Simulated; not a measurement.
# Run report: C4H12FGaN2, molecular dynamics (part 1 of 3)

- system: C4H12FGaN2, SMILES C[N](C)[Ga]([F])[N](C)C
- method: RKS BLYP/6-31G*

The geometry comes from this level: PBE0-D4/def2-TZVP. Figures and captions count atoms from 1; the log counts them from 0 in places.

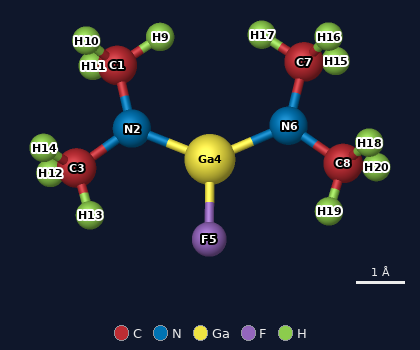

The starting structure (ball-and-stick view, seen at a tilt; atoms are numbered from 1 in the order of the input). Sticks mark near contacts. Bond lengths as drawn: C–H 1.09 to 1.10 Å, C–N 1.44 Å, F–Ga 1.77 Å and Ga–N 1.81 Å.

### Input
```yaml
crystal:
  periodic: [false, false, false]
  atoms:
    - {symbol: C, position_ang: [0.604886, -1.886070, 1.290330]}
    - {symbol: N, position_ang: [0.615638, -1.537788, -0.104801]}
    - {symbol: C, position_ang: [1.130605, -2.584992, -0.952974]}
    - {symbol: Ga, position_ang: [0.067212, 0.029144, -0.814302]}
    - {symbol: F, position_ang: [0.226260, 0.092826, -2.570976]}
    - {symbol: N, position_ang: [-0.608971, 1.544965, -0.104027]}
    - {symbol: C, position_ang: [-0.845844, 1.794581, 1.292159]}
    - {symbol: C, position_ang: [-0.967344, 2.654654, -0.953422]}
    - {symbol: H, position_ang: [0.205877, -1.075814, 1.902397]}
    - {symbol: H, position_ang: [1.616853, -2.110506, 1.658582]}
    - {symbol: H, position_ang: [-0.013327, -2.776239, 1.478348]}
    - {symbol: H, position_ang: [0.531842, -3.502976, -0.862981]}
    - {symbol: H, position_ang: [1.117880, -2.275710, -1.999009]}
    - {symbol: H, position_ang: [2.166259, -2.842494, -0.687424]}
    - {symbol: H, position_ang: [-1.907105, 2.005877, 1.489839]}
    - {symbol: H, position_ang: [-0.270633, 2.661192, 1.650111]}
    - {symbol: H, position_ang: [-0.562763, 0.938119, 1.905901]}
    - {symbol: H, position_ang: [-0.395441, 3.557601, -0.694622]}
    - {symbol: H, position_ang: [-0.769653, 2.419124, -2.000057]}
    - {symbol: H, position_ang: [-2.034029, 2.904105, -0.856973]}
basis:
  gaussian: {orbitals: "6-31G*"}
hamiltonian: {xc: {name: BLYP}}
md: {timestep: 0.5 fs, n_steps: 30, ensemble: nvt_nose_hoover, temperature: 700, initial_velocities: maxwell_boltzmann, seed: 758}
```

Launch command:
```bash
dft run in.yaml --threads 4 --pin off --events-out ev --progress --plain --max-ram 66560MiB --backend cpu
```

### The program's output
```
Functional definition: BLYP
  name "BLYP"
  cite "Becke, Phys. Rev. A 38, 3098 (1988) doi:10.1103/PhysRevA.38.3098"
  cite "Lee, Yang & Parr, Phys. Rev. B 37, 785 (1988) doi:10.1103/PhysRevB.37.785"
  parameter beta = 0.0042
  parameter a = 0.04918
  parameter b = 0.132
  parameter c = 0.2533
  parameter d = 0.349
  exchange = b88_x(beta = beta)
  correlation = lyp_c(a = a, b = b, c = c, d = d)
2080 factors; their error is unknown
mean field evaluation 1: about -62385.9175 eV, gradient 1.1e2 eV
mean field evaluation 2: about -62285.9541 eV, gradient 2.1e2 eV
mean field evaluation 4: about -62409.5337 eV, gradient 2.3e1 eV
mean field evaluation 8: about -62410.3172 eV, gradient 4.3e-1 eV
mean field evaluation 16: about -62410.1887 eV, gradient 3.0e-3 eV
mean field -62410.18867662 eV, -2293.5321307206 hartree, gradient 5.3e-5 eV, S^2 0.000000; 0 other end points of the search recorded, 0 dependent functions left out
the calculation of the forces begins
reference -62410.18909713 eV, -2293.5321461739 hartree; 45, 45 occupied and 119, 119 virtual orbitals, 2080 factors
md step     0: t =     0.00 fs  T =   700.0 K  F+E_penalty+E_count = -62410.18867662 eV  E_kin = 1.628676 eV  conserved = -62408.56000064 eV  (33 SCF iters)
these checks for a lower state are left out or cut short: starts, cluster_reference, orbital_swaps, neighbouring_geometries, increment
2080 factors; their error is unknown
mean field -62410.13828527 eV, -2293.5302788726 hartree, gradient 1.6e-5 eV, S^2 0.000000; 0 other end points of the search recorded, 0 dependent functions left out
the calculation of the forces begins
reference -62410.13870591 eV, -2293.5302943308 hartree; 45, 45 occupied and 119, 119 virtual orbitals, 2080 factors
md step     1: t =     0.50 fs  T =   678.7 K  F+E_penalty+E_count = -62410.13828527 eV  E_kin = 1.579015 eV  conserved = -62408.55927022 eV  (33 SCF iters)
[... from here on the SCF iterations and repeated set-up lines of each step are left out, up to the last step ...]
md step     2: t =     1.00 fs  T =   619.9 K  F+E_penalty+E_count = -62409.99907934 eV  E_kin = 1.442369 eV  conserved = -62408.55671400 eV  (33 SCF iters)
md step     3: t =     1.50 fs  T =   541.0 K  F+E_penalty+E_count = -62409.81187874 eV  E_kin = 1.258776 eV  conserved = -62408.55311629 eV  (33 SCF iters)
md step     4: t =     2.00 fs  T =   465.3 K  F+E_penalty+E_count = -62409.63260015 eV  E_kin = 1.082568 eV  conserved = -62408.55006803 eV  (34 SCF iters)
md step     5: t =     2.50 fs  T =   412.2 K  F+E_penalty+E_count = -62409.50809043 eV  E_kin = 0.959099 eV  conserved = -62408.54906392 eV  (34 SCF iters)
md step     6: t =     3.00 fs  T =   388.6 K  F+E_penalty+E_count = -62409.45433026 eV  E_kin = 0.904258 eV  conserved = -62408.55019665 eV  (33 SCF iters)
md step     7: t =     3.50 fs  T =   388.0 K  F+E_penalty+E_count = -62409.45480944 eV  E_kin = 0.902838 eV  conserved = -62408.55216644 eV  (34 SCF iters)
md step     8: t =     4.00 fs  T =   397.8 K  F+E_penalty+E_count = -62409.47889574 eV  E_kin = 0.925546 eV  conserved = -62408.55363705 eV  (33 SCF iters)
md step     9: t =     4.50 fs  T =   407.4 K  F+E_penalty+E_count = -62409.50172729 eV  E_kin = 0.947950 eV  conserved = -62408.55417828 eV  (34 SCF iters)
md step    10: t =     5.00 fs  T =   411.8 K  F+E_penalty+E_count = -62409.51178544 eV  E_kin = 0.958225 eV  conserved = -62408.55409802 eV  (34 SCF iters)
md step    11: t =     5.50 fs  T =   410.1 K  F+E_penalty+E_count = -62409.50745861 eV  E_kin = 0.954276 eV  conserved = -62408.55387663 eV  (33 SCF iters)
md step    12: t =     6.00 fs  T =   402.9 K  F+E_penalty+E_count = -62409.49040608 eV  E_kin = 0.937465 eV  conserved = -62408.55380973 eV  (33 SCF iters)
md step    13: t =     6.50 fs  T =   390.4 K  F+E_penalty+E_count = -62409.46123317 eV  E_kin = 0.908384 eV  conserved = -62408.55390767 eV  (33 SCF iters)
md step    14: t =     7.00 fs  T =   372.5 K  F+E_penalty+E_count = -62409.41928125 eV  E_kin = 0.866612 eV  conserved = -62408.55392965 eV  (33 SCF iters)
md step    15: t =     7.50 fs  T =   349.9 K  F+E_penalty+E_count = -62409.36612433 eV  E_kin = 0.814096 eV  conserved = -62408.55349990 eV  (34 SCF iters)
md step    16: t =     8.00 fs  T =   326.7 K  F+E_penalty+E_count = -62409.31081741 eV  E_kin = 0.760144 eV  conserved = -62408.55236268 eV  (33 SCF iters)
md step    17: t =     8.50 fs  T =   311.3 K  F+E_penalty+E_count = -62409.27299171 eV  E_kin = 0.724179 eV  conserved = -62408.55072679 eV  (34 SCF iters)
md step    18: t =     9.00 fs  T =   314.5 K  F+E_penalty+E_count = -62409.27890633 eV  E_kin = 0.731657 eV  conserved = -62408.54940501 eV  (34 SCF iters)
md step    19: t =     9.50 fs  T =   344.7 K  F+E_penalty+E_count = -62409.34897530 eV  E_kin = 0.802035 eV  conserved = -62408.54937059 eV  (55 SCF iters)
md step    20: t =    10.00 fs  T =   402.0 K  F+E_penalty+E_count = -62409.48353468 eV  E_kin = 0.935353 eV  conserved = -62408.55094640 eV  (34 SCF iters)
md step    21: t =    10.50 fs  T =   476.2 K  F+E_penalty+E_count = -62409.65822759 eV  E_kin = 1.107889 eV  conserved = -62408.55351776 eV  (33 SCF iters)
md step    22: t =    11.00 fs  T =   550.4 K  F+E_penalty+E_count = -62409.83302695 eV  E_kin = 1.280624 eV  conserved = -62408.55608484 eV  (33 SCF iters)
md step    23: t =    11.50 fs  T =   607.6 K  F+E_penalty+E_count = -62409.96735687 eV  E_kin = 1.413700 eV  conserved = -62408.55792172 eV  (33 SCF iters)
md step    24: t =    12.00 fs  T =   635.2 K  F+E_penalty+E_count = -62410.03180787 eV  E_kin = 1.477979 eV  conserved = -62408.55872949 eV  (33 SCF iters)
md step    25: t =    12.50 fs  T =   627.8 K  F+E_penalty+E_count = -62410.01362272 eV  E_kin = 1.460758 eV  conserved = -62408.55841845 eV  (33 SCF iters)
md step    26: t =    13.00 fs  T =   587.9 K  F+E_penalty+E_count = -62409.91858110 eV  E_kin = 1.367858 eV  conserved = -62408.55691387 eV  (33 SCF iters)
md step    27: t =    13.50 fs  T =   526.2 K  F+E_penalty+E_count = -62409.77174443 eV  E_kin = 1.224227 eV  conserved = -62408.55430368 eV  (33 SCF iters)
md step    28: t =    14.00 fs  T =   460.3 K  F+E_penalty+E_count = -62409.61487576 eV  E_kin = 1.070912 eV  conserved = -62408.55129099 eV  (34 SCF iters)
md step    29: t =    14.50 fs  T =   409.7 K  F+E_penalty+E_count = -62409.49464120 eV  E_kin = 0.953182 eV  conserved = -62408.54928104 eV  (34 SCF iters)
these checks for a lower state are left out or cut short: starts, cluster_reference, orbital_swaps, neighbouring_geometries, increment
2080 factors; their error is unknown
mean field evaluation 256: about -62409.5740 eV, gradient 4.6e-3 eV
mean field -62409.44165765 eV, -2293.5046782796 hartree, gradient 2.1e-5 eV, S^2 0.000000; 0 other end points of the search recorded, 0 dependent functions left out
the calculation of the forces begins
reference -62409.44208528 eV, -2293.5046939949 hartree; 45, 45 occupied and 119, 119 virtual orbitals, 2080 factors
2080 factors; their error is unknown
mean field evaluation 288: about -62409.4417 eV, gradient 3.1e-4 eV
mean field -62409.44165765 eV, -2293.5046782797 hartree, gradient 2.1e-5 eV, S^2 0.000000; 1 other end points of the search recorded, 0 dependent functions left out
the calculation of the forces begins
reference -62409.44208528 eV, -2293.5046939949 hartree; 45, 45 occupied and 119, 119 virtual orbitals, 2080 factors
md step    30: t =    15.00 fs  T =   387.1 K  F+E_penalty+E_count = -62409.44165765 eV  E_kin = 0.900580 eV  conserved = -62408.54937183 eV  (56 SCF iters)
```

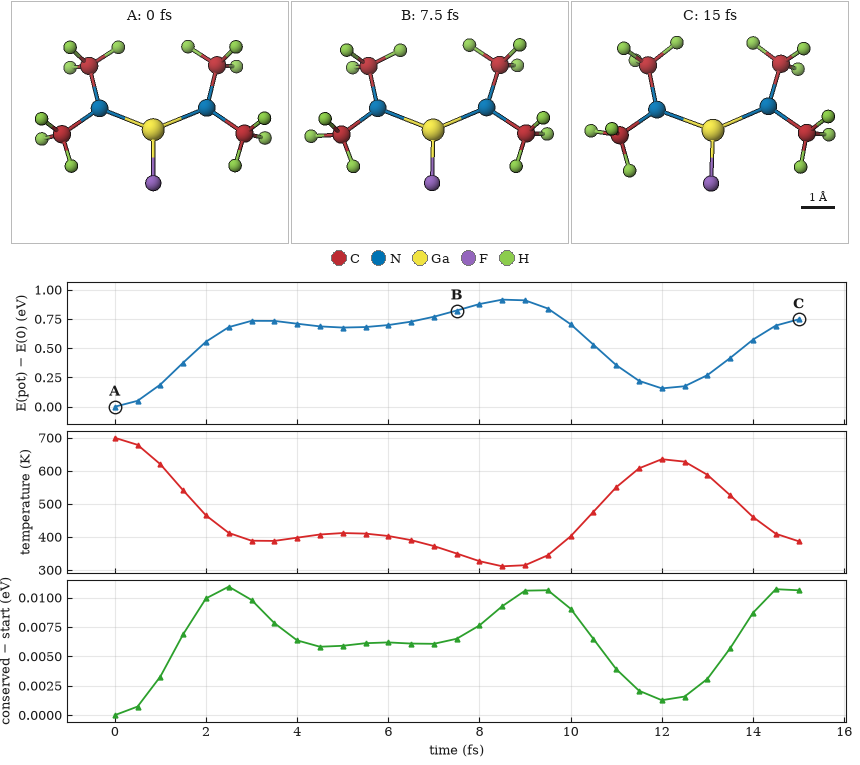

Frames of the molecular dynamics (ball-and-stick, seen at a tilt) above the curves, on which the letters mark them. The trajectory kept here has 31 frames over 15 fs. The temperature starts at 700 K, ranges from 311 to 700 K and averages 457 K over the second half. The potential energy ends 0.747 eV above its first value. The conserved quantity stays within 0.011 eV. After an unweighted best fit of the last frame on the first, the root-mean-square displacement is 0.23 Å, and H14 has moved furthest (0.49 Å).

```
Total energy: -62409.44208528 eV, -2293.5046939949 hartree
Atom 0 at     0.638133    -1.909054     1.304479 Å, force    -2.042440    -0.284244     1.925504 eV/Å
Atom 1 at     0.570216    -1.640401    -0.121894 Å, force    -0.145143     0.675825     0.338916 eV/Å
Atom 2 at     1.230438    -2.616128    -1.005334 Å, force    -5.175548    -1.407444    -0.578314 eV/Å
Atom 3 at     0.042758     0.014475    -0.823669 Å, force     0.009481     0.030611     0.526949 eV/Å
Atom 4 at     0.280649     0.045180    -2.586456 Å, force    -0.071915     0.093419    -0.191004 eV/Å
Atom 5 at    -0.562656     1.618854    -0.066623 Å, force    -0.075966    -0.147143    -0.390778 eV/Å
Atom 6 at    -0.909959     1.897221     1.347601 Å, force     0.033858    -0.164653    -1.179083 eV/Å
Atom 7 at    -0.970308     2.736258    -0.934425 Å, force     0.551843     1.980744     0.929146 eV/Å
Atom 8 at     0.456306    -1.015143     1.986335 Å, force     0.237648    -0.370064    -1.004619 eV/Å
Atom 9 at     1.565877    -2.337961     1.664740 Å, force     0.926438    -0.195817    -0.177229 eV/Å
Atom 10 at    -0.173250    -2.658463     1.738567 Å, force     0.930533     0.791335    -1.095850 eV/Å
Atom 11 at     0.913604    -3.698562    -0.675921 Å, force     0.737477     1.508774    -0.635586 eV/Å
Atom 12 at     0.868918    -2.433921    -2.069257 Å, force     0.091734    -0.372417     0.947110 eV/Å
Atom 13 at     2.222943    -2.472465    -1.058575 Å, force     4.296924     0.110762     0.243428 eV/Å
Atom 14 at    -1.994606     2.026849     1.428392 Å, force    -0.436461    -0.030281     0.273307 eV/Å
Atom 15 at    -0.452244     2.847998     1.625842 Å, force     0.304378     0.372367     0.375044 eV/Å
Atom 16 at    -0.578988     1.104619     2.012521 Å, force     0.161095    -0.297201     0.260446 eV/Å
Atom 17 at    -0.294109     3.727240    -0.674292 Å, force    -1.369622    -1.904592    -0.689534 eV/Å
Atom 18 at    -0.937191     2.539301    -2.011076 Å, force     0.549042    -0.293534    -0.075986 eV/Å
Atom 19 at    -2.043961     3.034090    -0.757386 Å, force     0.486643    -0.096445     0.198132 eV/Å
Dipole moment:    -0.045597     0.021088     0.478426 e Å
```

### Trajectory as extended XYZ (Å, eV, eV/Å), 31 frames, from step=0 to step=30
```
20
Properties=species:S:1:pos:R:3:forces:R:3 step=0 time_fs=0.0 energy=-62410.18868 temperature=700.0
C     0.6049   -1.8861    1.2903   -0.0273  -0.0409   0.3903
N     0.6156   -1.5378   -0.1048    0.0002  -0.0263   0.0653
C     1.1306   -2.5850   -0.9530    0.1356  -0.2543  -0.3082
Ga    0.0672    0.0291   -0.8143    0.0147   0.0056  -0.1352
F     0.2263    0.0928   -2.5710    0.0555   0.0222  -0.6285
N    -0.6090    1.5450   -0.1040   -0.0147   0.0214   0.0645
C    -0.8458    1.7946    1.2922   -0.0448   0.0121   0.3910
C    -0.9673    2.6547   -0.9534   -0.0807   0.2759  -0.3082
H     0.2059   -1.0758    1.9024   -0.1245   0.2505   0.2030
H     1.6169   -2.1105    1.6586    0.3370  -0.0920   0.1531
H    -0.0133   -2.7762    1.4783   -0.1998  -0.3110   0.0947
H     0.5318   -3.5030   -0.8630   -0.1864  -0.3301   0.0175
H     1.1179   -2.2757   -1.9990   -0.0100   0.1086  -0.3098
H     2.1663   -2.8425   -0.6874    0.3547  -0.1111   0.0760
H    -1.9071    2.0059    1.4898   -0.3588   0.0853   0.0981
H    -0.2706    2.6612    1.6501    0.1800   0.3009   0.1497
H    -0.5628    0.9381    1.9059    0.0868  -0.2657   0.2035
H    -0.3954    3.5576   -0.6946    0.1799   0.3256   0.0737
H    -0.7697    2.4191   -2.0001    0.0655  -0.0864  -0.3100
H    -2.0340    2.9041   -0.8570   -0.3629   0.1099   0.0196
20
Properties=species:S:1:pos:R:3:forces:R:3 step=1 time_fs=0.5 energy=-62410.13829 temperature=678.7
C     0.6064   -1.8874    1.2897   -0.6004  -0.1444   0.3447
N     0.6163   -1.5421   -0.1034   -0.1596   0.0663  -0.0897
C     1.1327   -2.5846   -0.9513   -0.8849  -0.2764  -0.9425
Ga    0.0663    0.0290   -0.8147    0.0429  -0.1447  -0.0916
F     0.2280    0.0911   -2.5703    0.0562   0.0310  -0.6462
N    -0.6054    1.5443   -0.1042   -0.1490   0.2552   0.1300
C    -0.8492    1.8001    1.2930    0.0284  -0.1396   0.1854
C    -0.9700    2.6561   -0.9540    0.3376   0.8573   0.2317
H     0.2172   -1.0551    1.8857   -0.0976   0.0425   0.2361
H     1.6128   -2.1099    1.6408    0.6181  -0.2098   0.3507
H    -0.0285   -2.7867    1.4746    0.0791   0.1133   0.1122
H     0.5626   -3.5353   -0.8641   -0.1734   0.0495   0.0261
H     1.1044   -2.2696   -2.0065    0.0084  -0.0306   0.0099
H     2.1412   -2.8229   -0.6976    1.4699  -0.3079   0.2992
H    -1.9045    2.0033    1.4967   -0.5517   0.1271   0.0643
H    -0.2788    2.6586    1.6554    0.3039   0.5120   0.1626
H    -0.5633    0.9504    1.9022    0.1460  -0.4776   0.3500
H    -0.3742    3.5761   -0.6865   -0.2931  -0.3065  -0.1272
H    -0.7660    2.4225   -1.9916    0.0516  -0.1170  -0.5739
H    -2.0376    2.9092   -0.8442   -0.2323   0.1004  -0.0318
20
Properties=species:S:1:pos:R:3:forces:R:3 step=2 time_fs=1.0 energy=-62409.99908 temperature=619.9
C     0.6078   -1.8888    1.2891   -1.1186  -0.1863   0.3182
N     0.6169   -1.5465   -0.1019   -0.3158   0.1516  -0.2391
C     1.1346   -2.5843   -0.9498   -1.9757  -0.3154  -1.5575
Ga    0.0654    0.0289   -0.8151    0.0699  -0.2887  -0.0526
F     0.2297    0.0894   -2.5697    0.0566   0.0392  -0.6612
N    -0.6019    1.5437   -0.1043   -0.2839   0.4912   0.1978
C    -0.8525    1.8055    1.2939    0.0945  -0.2820   0.0131
C    -0.9726    2.6578   -0.9544    0.6647   1.2996   0.7009
H     0.2283   -1.0343    1.8696   -0.0624  -0.1858   0.2584
H     1.6102   -2.1098    1.6239    0.8613  -0.3179   0.5291
H    -0.0434   -2.7970    1.4711    0.3358   0.4884   0.1350
H     0.5929   -3.5674   -0.8651   -0.1636   0.4342   0.0346
H     1.0910   -2.2635   -2.0140    0.0359  -0.1660   0.3099
H     2.1196   -2.8041   -0.7071    2.6435  -0.4964   0.5246
H    -1.9033    2.0010    1.5038   -0.7048   0.1592   0.0271
H    -0.2862    2.6572    1.6611    0.4053   0.6897   0.1659
H    -0.5635    0.9615    1.8994    0.1955  -0.6547   0.4730
H    -0.3536    3.5938   -0.6787   -0.6888  -0.8067  -0.2924
H    -0.7622    2.4256   -1.9845    0.0338  -0.1367  -0.7970
H    -2.0418    2.9145   -0.8315   -0.0832   0.0835  -0.0879
20
Properties=species:S:1:pos:R:3:forces:R:3 step=3 time_fs=1.5 energy=-62409.81188 temperature=541.0
C     0.6090   -1.8902    1.2886   -1.5269  -0.1757   0.3128
N     0.6174   -1.5508   -0.1006   -0.4664   0.2286  -0.3820
C     1.1361   -2.5841   -0.9486   -2.9229  -0.3956  -2.0810
Ga    0.0646    0.0288   -0.8155    0.0951  -0.4241  -0.0180
F     0.2315    0.0878   -2.5692    0.0570   0.0464  -0.6734
N    -0.5985    1.5432   -0.1044   -0.4166   0.7224   0.2684
C    -0.8559    1.8109    1.2948    0.1551  -0.4128  -0.1037
C    -0.9750    2.6597   -0.9548    0.9122   1.6039   1.0677
H     0.2392   -1.0139    1.8541   -0.0251  -0.4195   0.2778
H     1.6097   -2.1105    1.6083    1.0310  -0.4065   0.6751
H    -0.0575   -2.8060    1.4679    0.5568   0.7985   0.1637
H     0.6228   -3.5985   -0.8661   -0.1658   0.7970   0.0455
H     1.0777   -2.2579   -2.0207    0.0699  -0.2891   0.5669
H     2.1044   -2.7865   -0.7153    3.6720  -0.6336   0.7032
H    -1.9037    1.9992    1.5109   -0.8017   0.1796  -0.0157
H    -0.2927    2.6574    1.6671    0.4723   0.8160   0.1536
H    -0.5632    0.9710    1.8977    0.2283  -0.7775   0.5594
H    -0.3347    3.6096   -0.6715   -1.0021  -1.1779  -0.4204
H    -0.7583    2.4283   -1.9793    0.0065  -0.1411  -0.9526
H    -2.0462    2.9200   -0.8190    0.0713   0.0609  -0.1473
20
Properties=species:S:1:pos:R:3:forces:R:3 step=4 time_fs=2.0 energy=-62409.63260 temperature=465.3
C     0.6099   -1.8917    1.2881   -1.7839  -0.1303   0.3296
N     0.6179   -1.5550   -0.0992   -0.6099   0.2967  -0.5171
C     1.1370   -2.5840   -0.9478   -3.4684  -0.5466  -2.4418
Ga    0.0637    0.0286   -0.8159    0.1180  -0.5490   0.0133
F     0.2332    0.0861   -2.5688    0.0573   0.0525  -0.6830
N    -0.5951    1.5428   -0.1044   -0.5444   0.9422   0.3416
C    -0.8592    1.8162    1.2957    0.2128  -0.5307  -0.1480
C    -0.9773    2.6620   -0.9549    1.1019   1.7861   1.3115
H     0.2500   -0.9945    1.8393    0.0085  -0.6436   0.3005
H     1.6116   -2.1121    1.5943    1.0972  -0.4674   0.7788
H    -0.0704   -2.8132    1.4652    0.7352   1.0382   0.1975
H     0.6524   -3.6278   -0.8669   -0.1836   1.1196   0.0595
H     1.0645   -2.2529   -2.0261    0.1065  -0.3937   0.7660
H     2.0979   -2.7704   -0.7218    4.3034  -0.6774   0.7793
H    -1.9060    1.9977    1.5179   -0.8312   0.1873  -0.0657
H    -0.2980    2.6596    1.6736    0.4964   0.8778   0.1208
H    -0.5623    0.9786    1.8973    0.2388  -0.8317   0.5998
H    -0.3182    3.6226   -0.6654   -1.2384  -1.4368  -0.5142
H    -0.7544    2.4307   -1.9763   -0.0353  -0.1276  -1.0205
H    -2.0503    2.9256   -0.8068    0.2188   0.0343  -0.2078
```

Time and hardware: the run behind this (20 atoms in its input) took 74 s on 4 threads of AMD EPYC 7R13. The host was shared, and the program was a development build.
